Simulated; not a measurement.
# TiAl: two normal modes frozen in

A grid of calculations on TiAl (P4/mmm, No. 123; 2 atoms in the cell), to see where the energy is lowest and how it rises around there.

Program: an electronic-structure code. Level of theory: DFT PBE, scalar-relativistic, plane waves, PAW. These are calculated values, not measurements.

2 further runs of the same task are left out: 1 for a known fault of the program, 1 set aside as unsound or not needed.

## 1. Starting point

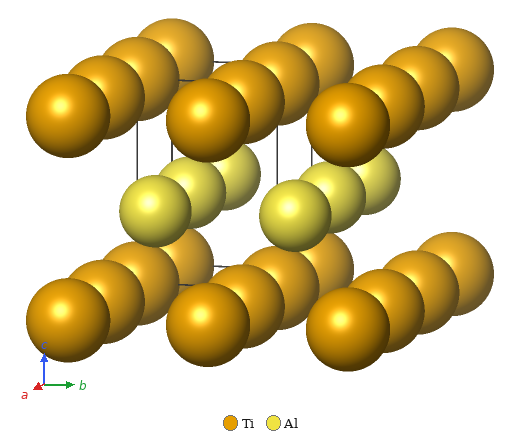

The starting structure, seen slightly off an axis (titanium amber, aluminium yellow). 3×2×1 cells are drawn. Atoms on the faces are drawn again on the opposite ones.

Structure file:

```
CELL_PARAMETERS angstrom
2.83730 0.00000 0.00000
0.00000 2.83730 0.00000
0.00000 0.00000 4.05910
ATOMIC_POSITIONS crystal
Ti 0.00000 0.00000 0.00000
Al 0.50000 0.50000 0.50000
```

Source of the structure: the Crystallography Open Database.

## 2. A first look at the start

input.yaml

```yaml
crystal:
  lattice:
    - [2.8373, 0.0, 0.0]
    - [0.0, 2.8373, 0.0]
    - [0.0, 0.0, 4.0591]
  atoms:
    - { symbol: Ti, position: [0.0, 0.0, 0.0] }
    - { symbol: Al, position: [0.5, 0.5, 0.5] }
basis:
  ecutwfc: 520.0
kpoints:
  mp_grid: { grid: [6, 6, 4] }
hamiltonian:
  xc: pbe
  pseudopotentials: { kind: paw, paw: { folder: soft_1 } }
scf:
  occupations: { method: gaussian, width: 0.1 }
output:
  forces: true
  stress: true
  eigenvalues: true
```

Launch:

```sh
> dft run input.yaml --threads 1 --pin off --max-ram 2048MiB --backend cpu --events-out ev --progress --plain --runs-dir out
```

Output, shortened:

```text
Warning: RAYON_NUM_THREADS=1 ignored (pool sized by the plan → 1); use --threads N
[...]
Pseudopotentials: kind: paw
Pseudopotential: Ti, paw, valence charge 12, recommended cutoff 420 eV (normal), <dir>
Pseudopotential: Al, paw, valence charge 3, recommended cutoff 420 eV (normal), <dir>
Functional definition: PBE
[...]
Crystal: 2 atoms, lattice volume = 32.677 Å³
Basis set: ecut = 520 eV, 887 PW (Γ), exchange–correlation on 48×48×64 points (8 copies of the dense FFT grid, shifted against one another)
Bands: 12, of which v1, the nominal top of the filled ones, is band 8 counted from 1 (7 counted from 0)
Symmetry: 16 space group operations
Space group: P4/mmm (ITA 123), of the structure as read, at distance tolerance 3.2e-5 Å
k-points: 30 of 144
[...]
SCF converged after 6 iterations
Free energy (F): -3037.989352 eV
[...]
E sigma→0 (E₀):  -3037.985459 eV
Entropy (-TS):   -0.007787 eV (-3.894 meV/atom)
Fermi energy:    10.877769 eV
[...]
--- Forces (eV/Å), atoms counted from 1 ---
  atom   1  Ti     0.00000000    -0.00000000     0.00000000
  atom   2  Al    -0.00000000    -0.00000000     0.00000000
[...]
--- Stress (GPa, compression-positive) ---
       -0.859271       0.000000       0.000000
        0.000000      -0.859271       0.000000
        0.000000       0.000000      -0.079991
  P = ⅓ Tr σ = -0.5995 GPa (-5.995 kbar)
--- Band table (eV; the first three rows and the last of 30) ---
  k-point 0: bands = ["-45.8448", "-22.2510", "-21.8149", "-21.8149", "1.8540", "8.9718", "9.9593", "10.5421", "12.9089", "12.9089", "14.0309", "17.0008"]
[...]
```

Run time: 0.96 s. Hardware: 1 thread of Intel Xeon 6975P-C (Granite Rapids), shared host; peak memory 0.35 GiB.

From the probe: pressure -0.6 GPa, largest force 0.00 eV/Å, gap on this mesh none (metal). The gap decides the next run's mesh: 14×14×10 points.

## 3. Relaxing cell and atoms

input.yaml, as its differences from that of step 2:

```diff
@@ -11,3 +11,3 @@
 kpoints:
-  mp_grid: { grid: [6, 6, 4] }
+  mp_grid: { grid: [14, 14, 10] }
 hamiltonian:
@@ -21 +21,6 @@
   eigenvalues: true
+relax:
+  adjacent_minimum: "off"
+  f_tol: 0.005
+  max_steps: 80
+  cell: { stress_tol: 0.05 }
```

Launch:

```sh
> dft run input.yaml --threads 1 --pin off --max-ram 2048MiB --backend cpu --events-out ev --progress --plain --runs-dir out
```

Output:

```text
Warning: RAYON_NUM_THREADS=1 ignored (pool sized by the plan → 1); use --threads N
Engine: dft, x86_64-unknown-linux-gnu
[... 4 set-up lines as earlier in the session ...]
  parameter kappa = 0.804
  parameter beta = 0.06672455060314922
  exchange = pbe_x(kappa = kappa, mu = beta*pi^2/3)
  correlation = pbe_c(beta = beta)
Crystal: 2 atoms, lattice volume = 32.677 Å³
Basis set: ecut = 520 eV, 887 PW (Γ), exchange–correlation on 48×48×64 points (8 copies of the dense FFT grid, shifted against one another)
Bands: 12, of which v1, the nominal top of the filled ones, is band 8 counted from 1 (7 counted from 0)
[... 2 set-up lines as earlier in the session ...]
k-points: 216 of 1960
Non-local potential: Ti, projectors of the file, l = 0: 3, l = 1: 2, l = 2: 3, l = 3: 1
Non-local potential: Al, projectors of the file, l = 0: 2, l = 1: 2, l = 2: 1
PAW form: soft (Blöchl's): semilocal exchange-correlation on the pseudo side does not see the compensation charge
PAW one-centre angular grid: Ti, 590 points (default); XC on 64 Gauss nodes
PAW one-centre angular grid: Al, 110 points (default); XC on 64 Gauss nodes
Initial density: superposition of atomic densities (chi_scale 0.1, normalization cell, long waves kept (reshape's long-wave potential 0.00 eV rms))
Initial wavefunctions: pseudopotential atomic-orbital guess
Functional: x = pbe(κ = 0.804, μ = 0.2195149727645171), c = pbe(β = 0.06672455060314922)
SCF iter   1: F=—  HF=-3038.197958 eV  |F-HF|=—  |Δ(HF+E_count)|=         —  Δρ=4.26e-2  dr2=5.73e-1  ethr=3.10e-3  ⟨swp⟩=4.9  Hψ=13051  notcnv=0
preconditioner: auto → none  [metal: Δε(μ)=0.010 eV  Ē_g=5.454 eV  σ=0.100 eV  W_gap=0.06  n_scr=6 (ndim 8)  ℏωp=17.2 eV  f_vac=0.000  D(μ)=1.71/eV (n_scr^D=14)  sad-step TF]
SCF iter   2: F=—  HF=-3038.066479 eV  |F-HF|=—  |Δ(HF+E_count)|=   1.31e-1  Δρ=2.31e-2  dr2=2.00e-1  ethr=3.10e-3  ⟨swp⟩=2.0  Hψ=5198  notcnv=0  defer=42
SCF iter   3: F=—  HF=-3037.988220 eV  |F-HF|=—  |Δ(HF+E_count)|=   7.83e-2  Δρ=3.05e-3  dr2=5.24e-3  ethr=1.33e-3  ⟨swp⟩=2.0  Hψ=4222  notcnv=0  defer=45
SCF iter   4: F=—  HF=-3037.986973 eV  |F-HF|=—  |Δ(HF+E_count)|=   1.25e-3  Δρ=8.68e-4  dr2=3.37e-4  ethr=3.50e-5  ⟨swp⟩=2.2  Hψ=4548  notcnv=0  defer=42
SCF iter   5: F=—  HF=-3037.986892 eV  |F-HF|=—  |Δ(HF+E_count)|=   8.08e-5  Δρ=1.82e-4  dr2=1.30e-5  ethr=2.24e-6  ⟨swp⟩=2.3  Hψ=3304  notcnv=0  defer=42
SCF iter   6: F=—  HF=-3037.986892 eV  |F-HF|=—  |Δ(HF+E_count)|=   2.35e-7  Δρ=3.28e-5  dr2=2.64e-7  ethr=8.65e-8  ⟨swp⟩=2.1  Hψ=3339  notcnv=0  defer=42
SCF iter   7: F=-3037.986892 eV  HF=-3037.986892 eV  |F-HF|=2.87e-10  |Δ(HF+E_count)|=   1.32e-8  Δρ=3.33e-6  dr2=2.38e-9  ethr=6.67e-10  ⟨swp⟩=5.5  Hψ=11146  notcnv=0
SCF 1 converged in 7 iterations: F = -3037.986892 eV  dr2 = 2.38e-9
relax step   1: F+E_penalty+E_count = -3037.98689166 eV  Δ(F+E_penalty+E_count) = +0.000e0 eV  max|allowed force component| = 1.664e-31 eV/Å  Δτ_max = 0.0000 Å  P = -0.752 GPa  Ω = 32.677 Å³  (7 SCF iters, dr2 threshold 1.00e-7 eV, accepted)
Crystal: 2 atoms, lattice volume = 32.319 Å³
Basis set: ecut = 520 eV, 871 PW (Γ), exchange–correlation on 48×48×64 points (8 copies of the dense FFT grid, shifted against one another)
Initial density: handed on by an earlier stage of this run
Initial wavefunctions: those handed on with the density
iter 1 solved again at ethr=1.06e-6 eV; its pass at ethr=3.10e-3 eV (dr2=1.59e-4 eV) is discarded
SCF iter   1: F=—  HF=-3037.987895 eV  |F-HF|=—  |Δ(HF+E_count)|=         —  Δρ=6.20e-4  dr2=1.60e-4  ethr=1.06e-6  ⟨swp⟩=2.0  Hψ=16546  notcnv=0
preconditioner: auto → none  [metal: Δε(μ)=0.034 eV  Ē_g=5.311 eV  σ=0.100 eV  W_gap=0.19  n_scr=6 (ndim 8)  ℏωp=17.3 eV  f_vac=0.000  D(μ)=1.70/eV (n_scr^D=14)]
SCF iter   2: F=—  HF=-3037.987835 eV  |F-HF|=—  |Δ(HF+E_count)|=   6.00e-5  Δρ=2.13e-4  dr2=8.18e-6  ethr=1.06e-6  ⟨swp⟩=2.0  Hψ=3351  notcnv=0
SCF iter   3: F=—  HF=-3037.987835 eV  |F-HF|=—  |Δ(HF+E_count)|=   9.28e-7  Δρ=8.22e-5  dr2=9.52e-7  ethr=5.45e-8  ⟨swp⟩=2.1  Hψ=2999  notcnv=0
iter 4 did not close the SCF: its close was put off for the readings that it lacked (scf_convergence_deferred on its scf_iter line)
SCF iter   4: F=-3037.987835 eV  HF=-3037.987835 eV  |F-HF|=2.42e-9  |Δ(HF+E_count)|=   2.10e-7  Δρ=6.02e-6  dr2=5.99e-9  ethr=6.34e-9  ⟨swp⟩=2.0  Hψ=3197  notcnv=0
iter 5 did not close the SCF: its close was put off for the readings that it lacked (scf_convergence_deferred on its scf_iter line)
SCF iter   5: F=-3037.987835 eV  HF=-3037.987835 eV  |F-HF|=1.68e-11  |Δ(HF+E_count)|=   3.87e-9  Δρ=7.58e-7  dr2=8.76e-11  ethr=4.00e-11  ⟨swp⟩=2.8  Hψ=4091  notcnv=0
SCF iter   6: F=-3037.987835 eV  HF=-3037.987835 eV  |F-HF|=1.36e-12  |Δ(HF+E_count)|=  5.46e-12  Δρ=1.26e-7  dr2=3.59e-12  ethr=1.00e-12  ⟨swp⟩=1.0  Hψ=6695  notcnv=0
SCF 2 converged in 6 iterations: F = -3037.987835 eV  dr2 = 3.59e-12
relax step   2: F+E_penalty+E_count = -3037.98783474 eV  Δ(F+E_penalty+E_count) = -9.431e-4 eV  max|allowed force component| = 1.726e-31 eV/Å  Δτ_max = 0.0000 Å  P = +0.501 GPa  Ω = 32.319 Å³  energy of the carried Pulay correction = +3.361e-5 eV  (6 SCF iters, dr2 threshold 2.00e-7 eV, accepted)
Crystal: 2 atoms, lattice volume = 32.447 Å³
Basis set: ecut = 520 eV, 879 PW (Γ), exchange–correlation on 48×48×64 points (8 copies of the dense FFT grid, shifted against one another)
iter 1 solved again at ethr=4.77e-8 eV; its pass at ethr=3.10e-3 eV (dr2=7.16e-6 eV) is discarded
SCF iter   1: F=—  HF=-3037.988050 eV  |F-HF|=—  |Δ(HF+E_count)|=         —  Δρ=1.38e-4  dr2=8.26e-6  ethr=4.77e-8  ⟨swp⟩=2.0  Hψ=16435  notcnv=0
preconditioner: auto → none  [metal: Δε(μ)=0.033 eV  Ē_g=5.290 eV  σ=0.100 eV  W_gap=0.18  n_scr=6 (ndim 8)  ℏωp=17.2 eV  f_vac=0.000  D(μ)=1.71/eV (n_scr^D=16)]
SCF iter   2: F=—  HF=-3037.988043 eV  |F-HF|=—  |Δ(HF+E_count)|=   7.53e-6  Δρ=5.54e-5  dr2=6.09e-7  ethr=4.77e-8  ⟨swp⟩=2.0  Hψ=3393  notcnv=0
iter 3 did not close the SCF: its close was put off for the readings that it lacked (scf_convergence_deferred on its scf_iter line)
SCF iter   3: F=-3037.988042 eV  HF=-3037.988042 eV  |F-HF|=2.46e-8  |Δ(HF+E_count)|=   3.93e-7  Δρ=1.55e-5  dr2=4.99e-8  ethr=4.06e-9  ⟨swp⟩=2.3  Hψ=3168  notcnv=0
iter 4 did not close the SCF: its close was put off for the readings that it lacked (scf_convergence_deferred on its scf_iter line)
SCF iter   4: F=-3037.988042 eV  HF=-3037.988042 eV  |F-HF|=1.30e-10  |Δ(HF+E_count)|=   1.76e-8  Δρ=1.40e-6  dr2=4.54e-10  ethr=3.33e-10  ⟨swp⟩=2.0  Hψ=3337  notcnv=0
iter 5 did not close the SCF: its close was put off for the readings that it lacked (scf_convergence_deferred on its scf_iter line)
SCF iter   5: F=-3037.988042 eV  HF=-3037.988042 eV  |F-HF|=3.18e-12  |Δ(HF+E_count)|=  2.00e-10  Δρ=2.82e-7  dr2=1.55e-11  ethr=3.02e-12  ⟨swp⟩=2.4  Hψ=3558  notcnv=0
SCF iter   6: F=-3037.988042 eV  HF=-3037.988042 eV  |F-HF|=4.55e-13  |Δ(HF+E_count)|=  4.55e-13  Δρ=2.90e-8  dr2=3.37e-13  ethr=1.00e-12  ⟨swp⟩=1.0  Hψ=6048  notcnv=0
SCF 3 converged in 6 iterations: F = -3037.988042 eV  dr2 = 3.37e-13
relax step   3: F+E_penalty+E_count = -3037.98804215 eV  Δ(F+E_penalty+E_count) = -2.074e-4 eV  max|allowed force component| = 8.628e-32 eV/Å  Δτ_max = 0.0000 Å  P = +0.046 GPa  Ω = 32.447 Å³  energy of the carried Pulay correction = +2.189e-5 eV  (6 SCF iters, dr2 threshold 2.00e-7 eV, accepted)
Crystal: 2 atoms, lattice volume = 32.460 Å³
iter 1 solved again at ethr=1.04e-9 eV; its pass at ethr=3.10e-3 eV (dr2=1.56e-7 eV) is discarded
SCF iter   1: F=—  HF=-3037.988054 eV  |F-HF|=—  |Δ(HF+E_count)|=         —  Δρ=3.63e-5  dr2=2.37e-7  ethr=1.04e-9  ⟨swp⟩=2.5  Hψ=16389  notcnv=0
preconditioner: auto → none  [metal: Δε(μ)=0.034 eV  Ē_g=5.289 eV  σ=0.100 eV  W_gap=0.19  n_scr=6 (ndim 8)  ℏωp=17.2 eV  f_vac=0.000  D(μ)=1.70/eV (n_scr^D=16)]
SCF iter   2: F=—  HF=-3037.988050 eV  |F-HF|=—  |Δ(HF+E_count)|=   4.15e-6  Δρ=1.60e-5  dr2=3.92e-8  ethr=1.04e-9  ⟨swp⟩=2.2  Hψ=3352  notcnv=0
iter 3 did not close the SCF: its close was put off for the readings that it lacked (scf_convergence_deferred on its scf_iter line)
SCF iter   3: F=-3037.988050 eV  HF=-3037.988050 eV  |F-HF|=6.34e-10  |Δ(HF+E_count)|=   2.17e-9  Δρ=3.83e-6  dr2=2.87e-9  ethr=2.61e-10  ⟨swp⟩=1.2  Hψ=2735  notcnv=0
iter 4 did not close the SCF: its close was put off for the readings that it lacked (scf_convergence_deferred on its scf_iter line)
SCF iter   4: F=-3037.988050 eV  HF=-3037.988050 eV  |F-HF|=9.09e-13  |Δ(HF+E_count)|=  8.28e-11  Δρ=3.26e-7  dr2=1.48e-11  ethr=1.92e-11  ⟨swp⟩=2.3  Hψ=3564  notcnv=0
iter 5 did not close the SCF: its close was put off for the readings that it lacked (scf_convergence_deferred on its scf_iter line)
SCF iter   5: F=-3037.988050 eV  HF=-3037.988050 eV  |F-HF|=9.09e-13  |Δ(HF+E_count)|=  3.18e-12  Δρ=7.29e-8  dr2=9.72e-13  ethr=1.00e-12  ⟨swp⟩=1.2  Hψ=2813  notcnv=0
iter 6 did not close the SCF: its close was put off for the readings that it lacked (scf_convergence_deferred on its scf_iter line)
SCF iter   6: F=-3037.988050 eV  HF=-3037.988050 eV  |F-HF|=0.00e0  |Δ(HF+E_count)|=  4.55e-13  Δρ=9.29e-9  dr2=1.27e-14  ethr=1.00e-12  ⟨swp⟩=1.0  Hψ=2592  notcnv=0
SCF iter   7: F=-3037.988050 eV  HF=-3037.988050 eV  |F-HF|=0.00e0  |Δ(HF+E_count)|=    0.00e0  Δρ=8.72e-10  dr2=1.00e-16  ethr=1.00e-12  ⟨swp⟩=1.0  Hψ=6048  notcnv=0
SCF 4 converged in 7 iterations: F = -3037.988050 eV  dr2 = 1.00e-16
relax step   4: F+E_penalty+E_count = -3037.98804980 eV  Δ(F+E_penalty+E_count) = -7.642e-6 eV  max|allowed force component| = 2.465e-32 eV/Å  Δτ_max = 0.0000 Å  P = +0.000 GPa  Ω = 32.460 Å³  energy of the carried Pulay correction = +2.078e-5 eV  (7 SCF iters, dr2 threshold 3.11e-8 eV, accepted)
Initial wavefunctions: pseudopotential atomic-orbital guess (no wavefunctions were taken with the density)
iter 1 solved again at ethr=4.14e-9 eV; its pass at ethr=3.10e-3 eV (dr2=6.20e-7 eV) is discarded
SCF iter   1: F=—  HF=-3037.988035 eV  |F-HF|=—  |Δ(HF+E_count)|=         —  Δρ=1.09e-5  dr2=1.38e-9  ethr=4.14e-9  ⟨swp⟩=3.1  Hψ=21038  notcnv=0
SCF iter   2: F=—  HF=-3037.988031 eV  |F-HF|=—  |Δ(HF+E_count)|=   4.06e-6  Δρ=5.44e-6  dr2=3.33e-10  ethr=9.17e-12  ⟨swp⟩=2.0  Hψ=4250  notcnv=0
SCF iter   3: F=—  HF=-3037.988031 eV  |F-HF|=—  |Δ(HF+E_count)|=   2.06e-8  Δρ=5.53e-7  dr2=2.33e-11  ethr=2.22e-12  ⟨swp⟩=2.0  Hψ=3882  notcnv=0
iter 4 did not close the SCF: its close was put off for the readings that it lacked (scf_convergence_deferred on its scf_iter line)
SCF iter   4: F=-3037.988031 eV  HF=-3037.988031 eV  |F-HF|=3.18e-12  |Δ(HF+E_count)|=  1.70e-10  Δρ=1.22e-7  dr2=1.53e-12  ethr=1.00e-12  ⟨swp⟩=1.0  Hψ=2592  notcnv=0
iter 5 did not close the SCF: its close was put off for the readings that it lacked (scf_convergence_deferred on its scf_iter line)
SCF iter   5: F=-3037.988031 eV  HF=-3037.988031 eV  |F-HF|=1.36e-12  |Δ(HF+E_count)|=  4.09e-12  Δρ=5.30e-8  dr2=3.86e-13  ethr=1.00e-12  ⟨swp⟩=1.0  Hψ=2592  notcnv=0
iter 6 did not close the SCF: its close was put off for the readings that it lacked (scf_convergence_deferred on its scf_iter line)
SCF iter   6: F=-3037.988031 eV  HF=-3037.988031 eV  |F-HF|=9.09e-13  |Δ(HF+E_count)|=    0.00e0  Δρ=4.16e-9  dr2=5.74e-15  ethr=1.00e-12  ⟨swp⟩=1.0  Hψ=2592  notcnv=0
iter 7 did not close the SCF: its close was put off for the readings that it lacked (scf_convergence_deferred on its scf_iter line)
SCF iter   7: F=-3037.988031 eV  HF=-3037.988031 eV  |F-HF|=9.09e-13  |Δ(HF+E_count)|=  9.09e-13  Δρ=2.16e-9  dr2=7.62e-16  ethr=1.00e-12  ⟨swp⟩=1.0  Hψ=2592  notcnv=0
SCF iter   8: F=-3037.988031 eV  HF=-3037.988031 eV  |F-HF|=9.09e-13  |Δ(HF+E_count)|=    0.00e0  Δρ=5.11e-10  dr2=4.32e-17  ethr=1.00e-12  ⟨swp⟩=1.0  Hψ=6049  notcnv=0
SCF 5 converged in 8 iterations: F = -3037.988031 eV  dr2 = 4.32e-17
relax step   5: F+E_penalty+E_count = -3037.98803078 eV  Δ(F+E_penalty+E_count) = +1.901e-5 eV  max|allowed force component| = 1.233e-32 eV/Å  Δτ_max = 0.0000 Å  P = -0.000 GPa  Ω = 32.460 Å³  stress off target by 1.45e-2 GPa  SCF on the basis re-selected at this cell (its energy is not comparable with the rows above)  (8 SCF iters)
basis re-selected at this cell: Δ(F+E_penalty+E_count) = +1.901e-5 eV, ΔP = -0.001 GPa vs the last step (what re-selecting the basis moved, of the pressure what is left beyond the Pulay correction that the steps carried, after the strain that the cell walked since its last selection, with what the two solves' SCF thresholds leave and, on support functions, any second-order correction that the steps lacked; it is no measure of the basis error at this ecutwfc). This SCF's stress stands 1.45e-2 GPa from its target on what of the cell is left free (relax.cell.stress_tol is 5.00e-2 GPa) and its largest allowed force component is 1.23e-32 eV/Å (relax.f_tol is 5.00e-3 eV/Å): within both
SCF converged after 8 iterations
Free energy (F): -3037.988031 eV
Harris-Foulkes:  -3037.988031 eV  (|F-HF|=9.09e-13)
Internal energy: -3037.979508 eV  (E = F + TS)
E sigma→0 (E₀):  -3037.983769 eV
Entropy (-TS):   -0.008523 eV (-4.261 meV/atom)
Fermi energy:    10.931743 eV
--- Per-component energies (eV) ---
  E_band       = -165.580877
  E_kinetic    = 304.366213
  E_local      = -1137.324276  (includes V_loc(G=0)·N_el)
  E_nonlocal   = 71.409636
  E_hartree    = 474.374327
  E_xc         = -154.288110
  E_vxc        = -175.213724  (∫ρ·V_xc dr)
  E_paw        = -1511.948998  (= ΣΔE_a)
  E_vpaw       = -177.567350  (= ΣTr[D̂ρ^β])
  E_aug_tail   = -0.000029  (compensation charges beyond the density's cutoff)
  E_ewald      = -1084.568271
  E_smearing   = -0.008523  (= −TS)
  E_closure    = -0.000000  (closes the sum)
  Σ components = -3037.988031   (vs F -3037.988031, Δ=0.00e0)
--- Forces (eV/Å), atoms counted from 1 ---
  atom   1  Ti     0.00000000    -0.00000000     0.00000000
  atom   2  Al     0.00000000    -0.00000000     0.00000000
  max |Σ_I F_I| component: 7.40e-32 eV/Å
--- Stress (GPa, compression-positive) ---
       -0.007632       0.000000       0.000000
        0.000000      -0.007632       0.000000
        0.000000       0.000000       0.014483
  P = ⅓ Tr σ = -0.0003 GPa (-0.003 kbar)
--- Band table (eV; the first three rows and the last of 216) ---
  k-point 0: bands = ["-45.6749", "-22.0793", "-21.6393", "-21.6393", "1.8902", "9.0521", "10.0776", "10.5328", "13.0864", "13.0864", "14.2330", "17.0571"]
  k-point 1: bands = ["-45.6748", "-22.0809", "-21.6392", "-21.6392", "1.9811", "8.6290", "10.0928", "10.7491", "13.0496", "13.0496", "14.2343", "17.3599"]
  k-point 2: bands = ["-45.6747", "-22.0851", "-21.6391", "-21.6391", "2.2454", "7.7679", "10.1333", "11.0763", "12.9573", "12.9573", "14.2376", "18.1478"]
  k-point 215: bands = ["-45.5594", "-22.0484", "-22.0484", "-21.9779", "8.4162", "8.6712", "8.6712", "12.6908", "13.0481", "13.6193", "15.0892", "15.0892"]
--- Relaxed structure (4 steps of the walk, 4 accepted, 1 SCFs on fresh bases) ---
  F+E_penalty+E_count = -3037.98803078 eV   max|allowed force component| = 1.233e-32 eV/Å   (the final SCF, on the basis selected at the relaxed cell)
  cell:  # Å, volume = 32.4603 Å³
    - [2.8217852551849036, -1.2285047662946503e-34, 0.0]
    - [-1.2285047662946503e-34, 2.8217852551849036, 0.0]
    - [0.0, 0.0, 4.076662138522416]
  atoms:
    - { symbol: Ti, position: [9.408760690506522e-36, -6.434446986835036e-86, 0.0] }
    - { symbol: Al, position: [0.5, 0.5, 0.5] }
```

Run time: 17 s. Hardware: 1 thread of Intel Xeon 6975P-C (Granite Rapids), shared host; peak memory 0.47 GiB.

Relaxation path:

| step | energy from step 1 (eV/cell) | largest force component (eV/Å) | pressure (GPa) | volume (Å³) |
| --- | --- | --- | --- | --- |
| 1 | 0.0000 | 0.0000 | -0.75 | 32.68 |
| 2 | -0.0009 | 0.0000 | 0.50 | 32.32 |
| 3 | -0.0012 | 0.0000 | 0.05 | 32.45 |
| 4 | -0.0012 | 0.0000 | 0.00 | 32.46 |
| 5 | -0.0011 | 0.0000 | 0.00 | 32.46 |

Step 1 is the start. Step 5 repeats the geometry before it on a plane-wave basis chosen anew for that cell, so its energy need not be comparable with the rows above.

|  | before | after | change |
| --- | --- | --- | --- |
| a (Å) | 2.837 | 2.822 | -0.5 % |
| b (Å) | 2.837 | 2.822 | -0.5 % |
| c (Å) | 4.059 | 4.077 | +0.4 % |
| volume (Å³/atom) | 16.34 | 16.23 | -0.7 % |
| shortest distance (Å) | 2.837 | 2.822 | -0.5 % |
| space group (0.01 Å) | P4/mmm | P4/mmm | same |

The run keeps the 16 symmetry operations of the start, so it could not have lowered the symmetry.

(Part 1 of 3 ends here.)
